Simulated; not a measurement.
System: TaN, space group Fm-3m, 2 atoms in the cell, TaN type.

Space group Fm-3m (No. 225). a = 4.358 Å, b = 4.358 Å, c = 4.358 Å, α = 90.00°, β = 90.00°, γ = 90.00°
```json
{"atom": "Ta", "site": "4b", "symmetry": "m-3m", "x": "0.5000", "y": "0.0000", "z": "0.0000"}
{"atom": "N", "site": "4a", "symmetry": "m-3m", "x": "0.0000", "y": "0.0000", "z": "0.0000"}
```

Level of theory: DFT PBEsol+U, scalar-relativistic, plane waves, PAW, Ueff = 7 eV on Ta d, spin-polarised, 7×7×7 k mesh, 420 eV cutoff, Gaussian smearing of 0.05 eV.

How will the Ta d shell be filled?

Counting eigenvalues over 0.6 as filled, Ta has 2 filled d states (d²), 1 up and 1 down; the eigenvalues sum to 3.8. The small eigenvalues come from mixing with neighbours' orbitals.

Start of the run: random orbitals: random, more filling. Such runs often end in metastable states, so this need not be the lowest one. Some starting moments didn't survive the run. The shell occupations typed at the start changed during the run. The occupations of the open shells lower the symmetry of the state. The cell is at 24 GPa in this functional. Spin-orbit coupling is left out, which matters for Ta.

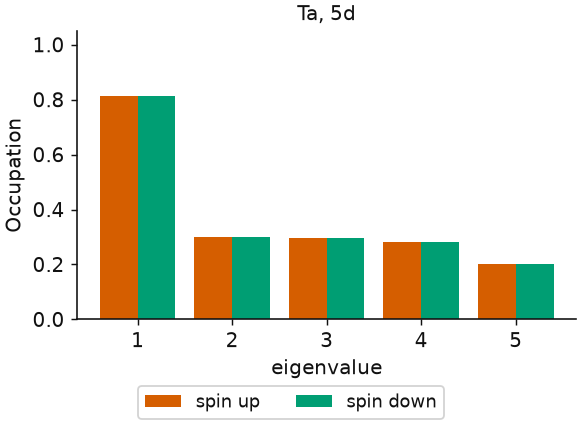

Eigenvalues of the local occupation matrix of the d shell (Löwdin-orthogonalised atomic projectors).

Time and hardware: the run behind this (2 atoms in its input) took 15 s of wall time on 2 threads of Arm Neoverse V2, with a peak memory of 0.4 GiB. Command: `dft run input.yaml --threads 2 --pin off --max-ram 3072MiB --backend cpu --events-out ev --progress --plain --runs-dir out`. The host was shared, so the time is rough. The program was a development build.
